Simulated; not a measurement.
## The gap of LiBH4 (Ama2): a ladder of methods and an error budget

The study climbs from cheap functionals to G0W0 on LiBH4 (Ama2) and then asks what each convergence step is worth.

Calculated with an electronic-structure code; density functionals, hybrids, G0W0, plane waves, PAW.

### 1. The structure

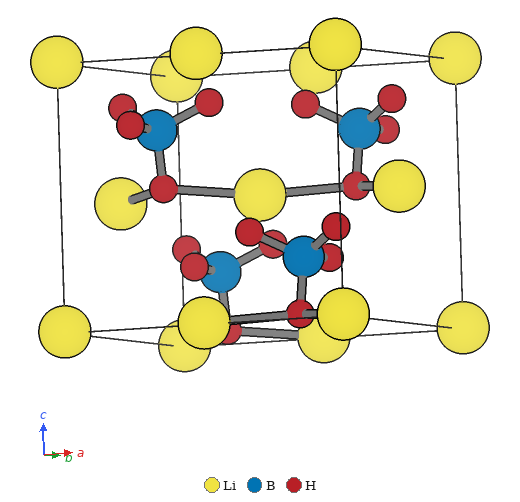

Start, viewed slightly off an axis; lithium yellow, boron blue, hydrogen red. This picture shows the conventional cell, with its axes. Bonds to atoms that aren't drawn are left out. Some periodic images of atoms are drawn too.

The cell and positions are those that the Materials Project relaxed with its own functionals (PBE, PBE+U or r2SCAN), kept fixed. At the settings of the band run the largest force is still 0.09 eV/Å. The default PAW set here is soft_2. Its files were made with PBE.

### 2. PBE bands

The cheap functional maps the bands first; the places of the edges decide which points the dearer methods must see.

This step: DFT, PBE, plane waves, PAW.

File input.yaml:

```yaml
crystal:
  lattice:
    - [6.395167, 0.0, 0.0]
    - [0.0, 2.815843, 2.789496]
    - [0.0, -2.815843, 2.789496]
  atoms:
    - { symbol: Li, position: [0.5, 0.005481, 0.005481] }
    - { symbol: Li, position: [0.0, 0.005481, 0.005481] }
    - { symbol: B, position: [0.75, 0.514749, 0.981264] }
    - { symbol: B, position: [0.25, 0.981264, 0.514749] }
    - { symbol: H, position: [0.594836, 0.52733, 0.163225] }
    - { symbol: H, position: [0.405164, 0.163225, 0.52733] }
    - { symbol: H, position: [0.905164, 0.52733, 0.163225] }
    - { symbol: H, position: [0.094836, 0.163225, 0.52733] }
    - { symbol: H, position: [0.75, 0.738911, 0.773245] }
    - { symbol: H, position: [0.25, 0.773245, 0.738911] }
    - { symbol: H, position: [0.75, 0.256414, 0.810946] }
    - { symbol: H, position: [0.25, 0.810946, 0.256414] }
kpoints:
  mp_grid: { grid: [4, 6, 6] }
  band_path:
    path:
      - [[0.0, 0.0, 0.0], [0.0, 0.5, -0.5], [0.0, 0.5046564633582, -0.4953435366418]]
      - [[0.0, 0.4953435366418, 0.4953435366418], [0.0, 0.0, 0.0], [0.5, 0.0, 0.0], [0.5, 0.4953435366418, 0.4953435366418]]
      - [[0.5, 0.5046564633582, -0.4953435366418], [0.5, 0.5, -0.5], [0.0, 0.5, -0.5]]
      - [[0.0, 0.0, 0.0], [0.0, 0.5, 4.754149027527e-18], [0.5, 0.5, 4.754149027527e-18], [0.5, 0.0, 0.0], [0.5, 0.5, -0.5]]
    npoints: 10
hamiltonian:
  xc: pbe
scf:
  occupations: { method: fermi_dirac, width: 0.02 }
  n_extra_bands: 8
output:
  eigenvalues: true
  forces: true
  stress: true
  write_density: true
  write_potential: true
  elf: true
  volumetric_format: npy
```

Command:

```console
$ dft run input.yaml --threads 3 --pin off --max-ram 64512MiB --backend cuda --events-out ev --progress --plain --runs-dir out --devices 1 --max-vram 24GiB  # rebuilt from the run's record
```

Numbers of over 12 decimals in the logs are rounded to 6 here.

The program printed:

```text
scf.n_extra_bands = 8 over 10 filled bands (N_el = 20.0): the run solves 18 bands
GPUs: using 1 of 1 available (devices: 1).
Engine: dft, x86_64-unknown-linux-gnu
Pseudopotentials: kind: paw
Pseudopotential: Li, paw, valence charge 3, recommended cutoff 420 eV (normal), Li.paw
Pseudopotential: B, paw, valence charge 3, recommended cutoff 420 eV (normal), B.paw
Pseudopotential: H, paw, valence charge 1, recommended cutoff 420 eV (normal), H.paw
Functional definition: PBE
  parameter kappa = 0.804
  parameter beta = 0.066725
  exchange = pbe_x(kappa = kappa, mu = beta*pi^2/3)
  correlation = pbe_c(beta = beta)
device memory: the entry about to start is reckoned to put 1.8 GiB on a device that reports 71.3 GiB free (of which the cap on the GPU budget leaves the run 24.0 GiB)
GPU FFT provider: cuFFT
GPU libraries: cuBLAS 13.8.2, cuFFT 12.4.0, cuSOLVER 12.3.4
Crystal: 12 atoms, lattice volume = 100.465 Å³
Basis set: ecut = 420 eV, 1981 PW (Γ), exchange–correlation on 90×54×54 points (8 copies of the dense FFT grid, shifted against one another)
Bands: 18, of which v1, the nominal top of the filled ones, is band 10 counted from 1 (9 counted from 0)
Symmetry: 4 space group operations
Space group: Ama2 (ITA 40), of the structure as read, at distance tolerance 4.6e-5 Å
k-points: 39 of 144 (time reversal used)
Non-local potential: Li, projectors of the file, l = 0: 3, l = 1: 2, l = 2: 1
Non-local potential: B, projectors of the file, l = 0: 2, l = 1: 2, l = 2: 1
Non-local potential: H, projectors of the file, l = 0: 2, l = 1: 1
PAW form: soft (Blöchl's): semilocal exchange-correlation on the pseudo side does not see the compensation charge
PAW one-centre angular grid: Li, 110 points (default); XC on 64 Gauss nodes
PAW one-centre angular grid: B, 110 points (default); XC on 64 Gauss nodes
PAW one-centre angular grid: H, 110 points (default); XC on 64 Gauss nodes
Initial density: superposition of atomic densities (neutral atoms: chi_scale 0, normalization atom), corrected by the library's trained network
Initial wavefunctions: pseudopotential atomic-orbital guess
GPU buffer pool allocated for 32805 grid points (all kernels)
GPU transforms: local potential and band sums: pruned to the plane-wave sphere, on 45×27×27
Functional: x = pbe(κ = 0.804, μ = 0.219515), c = pbe(β = 0.066725)
SCF iter   1: F=—  HF=-851.975752 eV  |F-HF|=—  |Δ(HF+E_count)|=         —  Δρ=1.10e-3  dr2=8.16e-4  ethr=1.77e-3  ⟨swp⟩=7.6  Hψ=4322  notcnv=0
preconditioner: auto → none  [insulator: Δε(μ)=5.417 eV  Ē_g=11.505 eV  σ=0.020 eV  W_gap=1.00  n_scr=16 (ndim 8)  ℏωp=14.8 eV  f_vac=0.017  D(μ)=0.00/eV (n_scr^D=0)  ε∞_Penn≈2.7]
SCF iter   2: F=—  HF=-851.976314 eV  |F-HF|=—  |Δ(HF+E_count)|=   5.62e-4  Δρ=4.94e-4  dr2=1.52e-4  ethr=4.08e-6  ⟨swp⟩=2.9  Hψ=1592  notcnv=0  defer=116
SCF iter   3: F=—  HF=-851.976578 eV  |F-HF|=—  |Δ(HF+E_count)|=   2.64e-4  Δρ=1.43e-4  dr2=1.97e-5  ethr=7.58e-7  ⟨swp⟩=2.0  Hψ=1081  notcnv=0  defer=116
SCF iter   4: F=—  HF=-851.976663 eV  |F-HF|=—  |Δ(HF+E_count)|=   8.52e-5  Δρ=2.32e-5  dr2=3.28e-7  ethr=9.86e-8  ⟨swp⟩=2.0  Hψ=898  notcnv=0  defer=116
iter 5 did not close the SCF: its close was put off for the readings that it lacked (scf_convergence_deferred on its scf_iter line)
SCF iter   5: F=-851.976664 eV  HF=-851.976664 eV  |F-HF|=5.32e-8  |Δ(HF+E_count)|=   1.09e-6  Δρ=4.85e-6  dr2=1.31e-8  ethr=1.64e-9  ⟨swp⟩=2.0  Hψ=898  notcnv=0  defer=116
SCF iter   6: F=-851.976664 eV  HF=-851.976664 eV  |F-HF|=1.16e-9  |Δ(HF+E_count)|=   5.89e-8  Δρ=7.53e-7  dr2=4.29e-10  ethr=6.54e-11  ⟨swp⟩=7.7  Hψ=3848  notcnv=0
SCF 1 converged in 6 iterations: F = -851.976664 eV  dr2 = 4.29e-10
[...]
device memory: the entry about to start is reckoned to put 2.3 GiB on a device that reports 70.0 GiB free (of which the cap on the GPU budget leaves the run 24.0 GiB)
NSCF: frozen V_eff on 114 k-points, pencils in batches of 32, up to order 80
SCF converged after 6 iterations
Free energy (F): -851.976664 eV
Harris-Foulkes:  -851.976664 eV  (|F-HF|=1.16e-9)
Internal energy: -851.976664 eV  (E = F + TS)
E sigma→0 (E₀):  -851.976664 eV
Fermi energy:    0.628606 eV
--- Per-component energies (eV) ---
  E_band       = -255.051698
  E_kinetic    = 254.959306
  E_local      = -568.638635  (includes V_loc(G=0)·N_el)
  E_nonlocal   = -30.747056
  E_hartree    = 162.375971
  E_xc         = -159.402901
  E_vxc        = -198.719407  (∫ρ·V_xc dr)
  E_paw        = -203.947392  (= ΣΔE_a)
  E_vpaw       = -36.647570  (= ΣTr[D̂ρ^β])
  E_aug_tail   = -0.010419  (compensation charges beyond the density's cutoff)
  E_ewald      = -306.565537
  E_smearing   = -0.000000  (= −TS)
  E_closure    = -0.000000  (closes the sum)
  Σ components = -851.976664   (vs F -851.976664, Δ=0.00e0)
--- Forces (eV/Å), atoms counted from 1 ---
  atom   1  Li    -0.00000000     0.00000000    -0.07452979
  atom   2  Li    -0.00000000     0.00000000    -0.07452979
  atom   3  B      0.00000000    -0.08401612     0.03959590
  atom   4  B     -0.00000000     0.08401612     0.03959590
  atom   5  H      0.00069285     0.01637856    -0.01035325
  atom   6  H     -0.00069285    -0.01637856    -0.01035325
  atom   7  H     -0.00069285     0.01637856    -0.01035325
  atom   8  H      0.00069285    -0.01637856    -0.01035325
  atom   9  H      0.00000000     0.03965282     0.02061746
  atom  10  H      0.00000000    -0.03965282     0.02061746
  atom  11  H      0.00000000    -0.00159059     0.03502953
  atom  12  H      0.00000000     0.00159059     0.03502953
  max |Σ_I F_I| component: 1.32e-5 eV/Å
--- Stress (GPa, compression-positive) ---
       -0.418272      -0.000000      -0.000000
       -0.000000       0.627266      -0.000000
       -0.000000      -0.000000       0.329796
  P = ⅓ Tr σ = 0.1796 GPa (1.796 kbar)
--- Band table (eV; the first three rows and the last of 39) ---
  k-point 0: bands = [... 6 lower, -2.9124, -2.3310, -2.2571, -2.1812, 4.2102, 5.2116, 6.4666, 6.6496, ... 4 higher]
  k-point 1: bands = [... 6 lower, -2.9291, -2.5483, -2.4520, -2.1287, 4.5427, 5.5768, 6.5258, 6.8846, ... 4 higher]
  k-point 2: bands = [... 6 lower, -3.5669, -2.7698, -2.5037, -2.0935, 5.1431, 6.2461, 6.2665, 6.8114, ... 4 higher]
  k-point 38: bands = [... 6 lower, -3.5638, -3.5638, -3.0316, -3.0316, 4.1148, 4.1148, 6.6769, 6.6769, ... 4 higher]
```

The job ended after 3.2 s (1 × NVIDIA H100 80GB HBM3 (shared by 3 runs) with 3 threads of AMD EPYC 7R13 (Zen 3), shared host; peak memory 1 GiB; 4.3 s of CPU time).

Numbers from this step:

| Quantity | Value |
| --- | --- |
| pressure | 0.1796 GPa |
| filled bands | 10 |
| gap | 5.408 eV |
| valence top at | k = (0.000, 0.000, 0.333) |
| conduction bottom at | Y |
| least direct gap | 6.205 eV |

The gap is indirect, with the least direct gap 0.80 eV higher.

Electronic bands along the path, in eV, zero at the top of the highest nominally filled band:

| point | band 7 | band 8 | band 9 | band 10 | band 11 | band 12 | band 13 | band 14 |
| --- | --- | --- | --- | --- | --- | --- | --- | --- |
| Γ | -0.82 | -0.24 | -0.16 | -0.09 | 6.30 | 7.31 | 8.56 | 8.74 |
| Y | -1.84 | -1.16 | -1.09 | -0.80 | 5.41 | 5.67 | 7.00 | 9.03 |
| F0 | -1.84 | -1.16 | -1.09 | -0.80 | 5.41 | 5.67 | 7.01 | 9.03 |
| jump to Δ0 | -1.84 | -1.16 | -1.09 | -0.80 | 5.41 | 5.67 | 7.01 | 9.03 |
| Γ | -0.82 | -0.24 | -0.16 | -0.09 | 6.30 | 7.31 | 8.56 | 8.74 |
| Z | -0.84 | -0.84 | -0.29 | -0.29 | 7.14 | 7.14 | 9.00 | 9.00 |
| B0 | -1.47 | -1.47 | -0.94 | -0.94 | 6.21 | 6.21 | 8.77 | 8.77 |
| jump to G0 | -1.47 | -1.47 | -0.94 | -0.94 | 6.21 | 6.21 | 8.77 | 8.77 |
| T | -1.47 | -1.47 | -0.94 | -0.94 | 6.21 | 6.21 | 8.77 | 8.77 |
| Y | -1.84 | -1.16 | -1.09 | -0.80 | 5.41 | 5.67 | 7.00 | 9.03 |
| jump to Γ | -0.82 | -0.24 | -0.16 | -0.09 | 6.30 | 7.31 | 8.56 | 8.74 |
| S | -1.56 | -0.94 | -0.29 | -0.02 | 7.72 | 8.31 | 8.42 | 8.56 |
| R | -0.76 | -0.57 | -0.21 | -0.14 | 6.99 | 7.71 | 8.29 | 8.58 |
| Z | -0.84 | -0.84 | -0.29 | -0.29 | 7.14 | 7.14 | 9.00 | 9.00 |
| T | -1.47 | -1.47 | -0.94 | -0.94 | 6.21 | 6.21 | 8.77 | 8.77 |

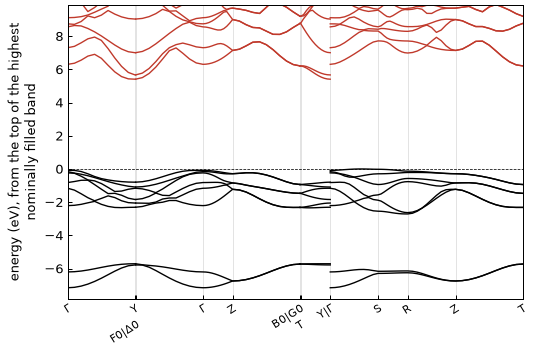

Electronic bands along the path; lines of filled and empty bands in two colours.

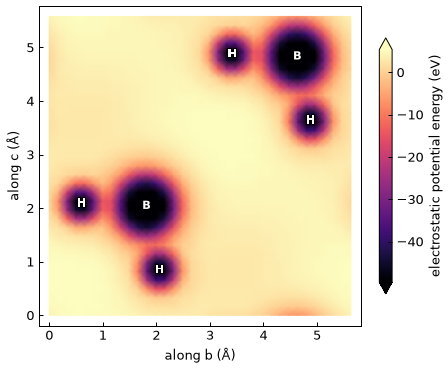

Electrostatic potential energy in the bc plane of the conventional cell at fractional x = 0.250, with atoms of B and H within 0.2 Å of it. With pseudopotentials it is smooth inside the atoms' cores, unlike the true potential. The map starts off the cell's origin, so that atoms lie inside it.

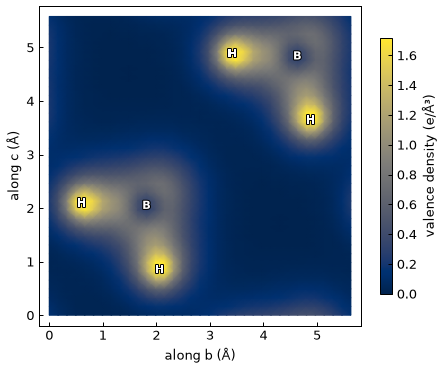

Valence density in the bc plane of the conventional cell at fractional x = 0.250, with atoms of B and H within 0.2 Å of it. It is the smooth field of the valence electrons, not physical close to the nuclei. The map starts off the cell's origin, so that atoms lie inside it.

### 3. LDA

Another semilocal functional, at almost no cost, to see the spread among them.

This step: DFT, LDA, plane waves, PAW.

input.yaml: that of step 2 with these lines changed.

```diff
@@ -22,11 +22,16 @@
     path:
-      - [[0.0, 0.0, 0.0], [0.0, 0.5, -0.5], [0.0, 0.5046564633582, -0.4953435366418]]
-      - [[0.0, 0.4953435366418, 0.4953435366418], [0.0, 0.0, 0.0], [0.5, 0.0, 0.0], [0.5, 0.4953435366418, 0.4953435366418]]
-      - [[0.5, 0.5046564633582, -0.4953435366418], [0.5, 0.5, -0.5], [0.0, 0.5, -0.5]]
-      - [[0.0, 0.0, 0.0], [0.0, 0.5, 4.754149027527e-18], [0.5, 0.5, 4.754149027527e-18], [0.5, 0.0, 0.0], [0.5, 0.5, -0.5]]
-    npoints: 10
+      - [0.0, 0.0, 0.0]
+      - [0.0, 0.5, -0.5]
+      - [0.0, 0.5046564634, -0.4953435366]
+      - [0.0, 0.4953435366, 0.4953435366]
+      - [0.5, 0.0, 0.0]
+      - [0.5, 0.4953435366, 0.4953435366]
+      - [0.5, 0.5046564634, -0.4953435366]
+      - [0.5, 0.5, -0.5]
+      - [0.0, 0.0, 0.3333333333]
+    npoints: 1
 hamiltonian:
-  xc: pbe
+  xc: lda
 scf:
-  occupations: { method: fermi_dirac, width: 0.02 }
+  occupations: { method: fixed }
   n_extra_bands: 8
@@ -36,5 +41 @@
   stress: true
-  write_density: true
-  write_potential: true
-  elf: true
-  volumetric_format: npy
```

The program printed:

```text
[...]
GPUs: using 1 of 1 available (devices: 1).
[...]
GPU FFT provider: cuFFT
GPU libraries: cuBLAS 13.8.2, cuFFT 12.4.0, cuSOLVER 12.3.4
Crystal: 12 atoms, lattice volume = 100.465 Å³
Basis set: ecut = 420 eV, 1981 PW (Γ)
Bands: 18, of which v1, the nominal top of the filled ones, is band 10 counted from 1 (9 counted from 0)
Symmetry: 4 space group operations
[...]
k-point 0: bands = [... 6 lower, -3.0219, -2.4077, -2.3449, -2.2714, 3.6918, 4.7473, 6.0111, 6.1878, ... 4 higher]
  k-point 1: bands = [... 6 lower, -3.0326, -2.6615, -2.5382, -2.2129, 4.0337, 5.1096, 6.0575, 6.4508, ... 4 higher]
  k-point 2: bands = [... 6 lower, -3.7081, -2.8800, -2.6079, -2.1758, 4.6520, 5.7709, 5.8045, 6.3917, ... 4 higher]
  k-point 38: bands = [... 6 lower, -3.7243, -3.7243, -3.1724, -3.1724, 3.6165, 3.6165, 6.1894, 6.1894, ... 4 higher]
[key lines of the parts left out:]
SCF converged after 6 iterations
Free energy (F): -831.322334 eV
Fermi energy:    -2.175762 eV
P = ⅓ Tr σ = -1.7301 GPa (-17.301 kbar)
```

Wall time 2.6 s (1 × NVIDIA H100 80GB HBM3 (shared by 3 runs) with 3 threads); peak memory 0.95 GiB.

Numbers from this step:

```yaml
pressure: -1.730 GPa
gap: 4.958 eV
valence_top_at: k = (0.000, 0.000, 0.333)
conduction_bottom_at: Y
least_direct_gap: 5.804 eV
```

The gap stands −0.45 eV against PBE.

### 4. PBEsol

This step: DFT, PBEsol, plane waves, PAW.

input.yaml: that of step 3 with these lines changed.

```diff
@@ -33,3 +33,3 @@
 hamiltonian:
-  xc: lda
+  xc: pbesol
 scf:
```

The program printed:

```text
[...]
GPUs: using 1 of 1 available (devices: 1).
[...]
GPU FFT provider: cuFFT
GPU libraries: cuBLAS 13.8.2, cuFFT 12.4.0, cuSOLVER 12.3.4
Crystal: 12 atoms, lattice volume = 100.465 Å³
Basis set: ecut = 420 eV, 1981 PW (Γ), exchange–correlation on 90×54×54 points (8 copies of the dense FFT grid, shifted against one another)
[...]
k-point 0: bands = [... 6 lower, -2.8970, -2.2970, -2.2282, -2.1543, 3.9915, 5.0180, 6.2691, 6.4945, ... 4 higher]
  k-point 1: bands = [... 6 lower, -2.9119, -2.5348, -2.4235, -2.0984, 4.3296, 5.3869, 6.3609, 6.7050, ... 4 higher]
  k-point 2: bands = [... 6 lower, -3.5740, -2.7559, -2.4846, -2.0620, 4.9412, 6.0631, 6.0924, 6.6643, ... 4 higher]
  k-point 38: bands = [... 6 lower, -3.5788, -3.5788, -3.0337, -3.0337, 3.9142, 3.9142, 6.4759, 6.4759, ... 4 higher]
[key lines of the parts left out:]
SCF converged after 6 iterations
Free energy (F): -840.067735 eV
Fermi energy:    -2.062050 eV
P = ⅓ Tr σ = -0.2626 GPa (-2.626 kbar)
```

Run time: 2.4 s. Hardware: 1 × NVIDIA H100 80GB HBM3 (shared by 3 runs) with 3 threads; peak memory 0.99 GiB.

Numbers from this step:

```yaml
pressure: -0.2626 GPa
gap: 5.156 eV
valence_top_at: k = (0.000, 0.000, 0.333)
conduction_bottom_at: Y
least_direct_gap: 5.982 eV
```

The gap stands −0.25 eV against PBE.

### 5. r2SCAN

r2SCAN sits between gradient functionals and hybrids in what it does to gaps, at little more than semilocal cost.

This step: DFT, r2SCAN, plane waves, PAW.

input.yaml: that of step 4 with these lines changed.

```diff
@@ -33,3 +33,3 @@
 hamiltonian:
-  xc: pbesol
+  xc: r2scan
 scf:
```

The program printed:

```text
[...]
GPUs: using 1 of 1 available (devices: 1).
[...]
GPU FFT provider: cuFFT
GPU libraries: cuBLAS 13.8.2, cuFFT 12.4.0, cuSOLVER 12.3.4
Crystal: 12 atoms, lattice volume = 100.465 Å³
Basis set: ecut = 500 eV, 2563 PW (Γ), exchange–correlation on 192×120×120 points (64 copies of the dense FFT grid, shifted against one another)
[...]
k-point 0: bands = [... 6 lower, -3.2791, -2.6857, -2.6040, -2.5250, 4.3306, 5.3849, 6.7075, 7.0238, ... 4 higher]
  k-point 1: bands = [... 6 lower, -3.3015, -2.8987, -2.8081, -2.4707, 4.6705, 5.7692, 6.8632, 7.1522, ... 4 higher]
  k-point 2: bands = [... 6 lower, -3.9627, -3.1304, -2.8537, -2.4322, 5.2998, 6.4726, 6.5389, 7.0957, ... 4 higher]
  k-point 38: bands = [... 6 lower, -3.9550, -3.9550, -3.3928, -3.3928, 4.1775, 4.1775, 6.8904, 6.8904, ... 4 higher]
[key lines of the parts left out:]
SCF converged after 6 iterations
Free energy (F): -855.157214 eV
Fermi energy:    -2.432157 eV
P = ⅓ Tr σ = -0.8718 GPa (-8.718 kbar)
```

It took 2.7 s on 1 × NVIDIA H100 80GB HBM3 (shared by 3 runs) with 3 threads; peak memory 1.1 GiB; 3.7 s of CPU time.

Numbers from this step:

```yaml
pressure: -0.8718 GPa
gap: 5.793 eV
valence_top_at: k = (0.000, 0.000, 0.333)
conduction_bottom_at: Y
least_direct_gap: 6.621 eV
```

The gap stands +0.38 eV against PBE.

### 6. HSE06

The screened hybrid is the usual rung above semilocal functionals: a quarter of exact exchange, cut off beyond a few ångström.

This step: DFT, HSE06, plane waves, PAW.

input.yaml: that of step 5 with these lines changed.

```diff
@@ -19,3 +19,3 @@
 kpoints:
-  mp_grid: { grid: [4, 6, 6] }
+  mp_grid: { grid: [2, 4, 4] }
   band_path:
@@ -33,3 +33,3 @@
 hamiltonian:
-  xc: r2scan
+  xc: hse06
 scf:
@@ -39,3 +39 @@
   eigenvalues: true
-  forces: true
-  stress: true
```

The program printed:

```text
[...]
GPUs: using 1 of 1 available (devices: 1).
[...]
davidson cushion auto → on  (no smearing: the cushion is to keep the highest requested band from converging to the state above it; pin scf.eigensolver.cushion to override)
[...]
GPU FFT provider: cuFFT
GPU libraries: cuBLAS 13.8.2, cuFFT 12.4.0, cuSOLVER 12.3.4
Crystal: 12 atoms, lattice volume = 100.465 Å³
Basis set: ecut = 420 eV, 1981 PW (Γ)
[...]
Fermi energy:    -2.994390 eV
[...]
--- Band table (eV; the first three rows and the last of 14) ---
  k-point 0: bands = [... 6 lower, -3.8836, -3.2486, -3.1614, -3.0779, 4.5694, 5.6469, 6.9194, 7.1793, ... 4 higher]
  k-point 1: bands = [... 6 lower, -4.1886, -3.5274, -3.5071, -2.9944, 5.1987, 6.3935, 6.8516, 7.5671, ... 4 higher]
  k-point 2: bands = [... 6 lower, -4.6742, -3.9929, -3.3113, -3.0020, 6.0099, 6.6687, 6.7924, 6.9906, ... 4 higher]
  k-point 13: bands = [... 6 lower, -4.5846, -4.5846, -3.9840, -3.9840, 4.4408, 4.4408, 7.1218, 7.1218, ... 4 higher]
[key lines of the parts left out:]
Free energy (F): -852.734629 eV
```

Elapsed: 12 s, on 1 × NVIDIA H100 80GB HBM3 (shared by 3 runs) with 3 threads; peak memory 1.2 GiB.

This step gave:

```yaml
gap: 6.597 eV
valence_top_at: k = (0.000, 0.000, 0.333)
conduction_bottom_at: Y
least_direct_gap: 7.471 eV
```

The gap stands +1.19 eV against PBE.

(Part 1 of 3 ends here.)

[Paths, hosts, dates, memory and timing lines, banners, echoed tables and standing remarks are left out of the program output.]

[Logs are printed without paths, hosts, clocks, repeated set-up lines and the standing remarks that a program may print on its own settings, such as how far it seeks lower states.]

[Runs of the session that timed out or met a known fault of the program may be left out.]

[Cells called generated may have been cut or substituted from an entry of the Crystallography Open Database or the Materials Project.]

[Hosts, paths, dates, database ids (printed as entryN), source tags and the programs' standing remarks are cut or masked in the printed files.]
